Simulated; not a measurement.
# CuAl₂: reflectivity from infrared to ultraviolet

Khatyrkite (CuAl₂) in the tetragonal space group I4/mcm; a = 6.067 Å and c = 4.877 Å. The run used LDA, for independent particles, on a mesh of 8 × 8 × 8 k-points. The carriers enter as a Drude term with a damping of 0.05 eV, which is set by hand. The field points across the optic axis.

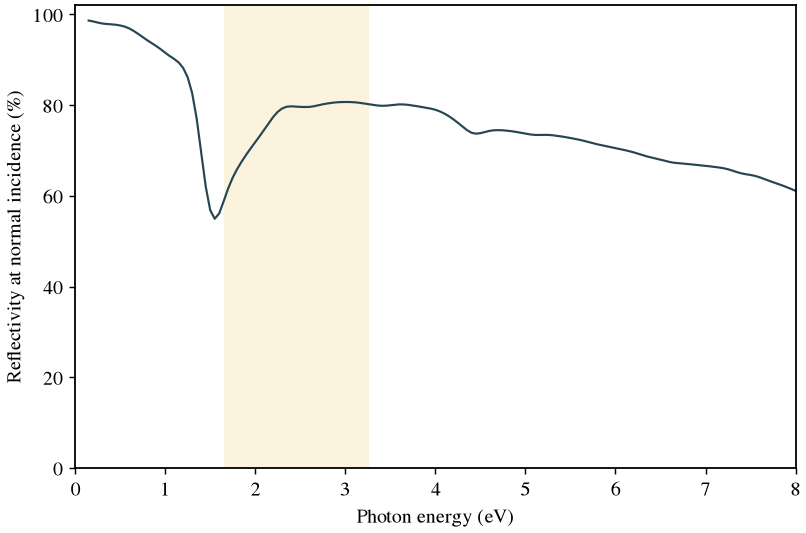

At 0.5 eV the metal reflects 98 % of the light. Within the visible range (shaded) the value runs between 59 and 81 %. It stays above one half up to 8 eV. The carriers alone would have a plasma energy of 8.7 eV; transitions between bands shape the curve as well.

The mesh is coarse for a metal, so the part at low energy may not be settled. Local fields are left out.

Unless a measurement is named, the values are calculated.

The run (SCF and optical response, LDA, Al2Cu, 6 atoms, k-mesh 6×6×6, cutoff 420 eV, dense mesh 8×8×8) took 2 min on 4 threads of Intel Xeon at 2.50GHz (Skylake/Cascade Lake), shared host.
